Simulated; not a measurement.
# How the atoms sit in ZnI₂O₆

ZnI₂O₆, monoclinic, space group P2₁ (No. 4); a = 5.464 Å, b = 5.074 Å, c = 9.326 Å and β = 90.5°. This is the relaxed structure, by PBEsol.

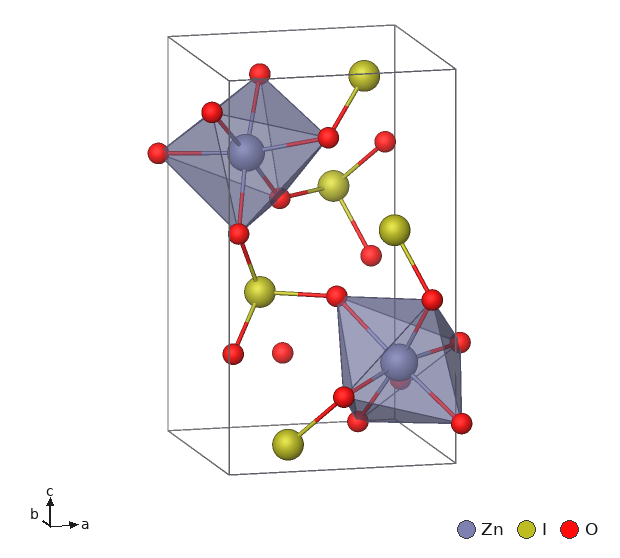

The Zn atoms sit inside the shaded polyhedra. The frame is the conventional cell. Atoms beyond the cell are drawn where they complete the neighbours of those inside.

Each Zn has six O neighbours, 2.04–2.16 Å away, at the corners of a distorted octahedron. Each I has three O neighbours, 1.84–1.85 Å away. No two ZnO₆ octahedra have an atom in common. Each O is bound to one I and one Zn. The bonds link all atoms into one three-dimensional net.

The conventional cell holds 2 formula units in 258.5 Å³, which makes a density of 5.33 g/cm³.

Cost of the run (cell relaxation, PBEsol, ZnI2O6, 18 atoms, k-mesh 5×5×3, cutoff 420 eV): 2.8 min of wall time on 4 threads of Arm Neoverse V2, shared host.
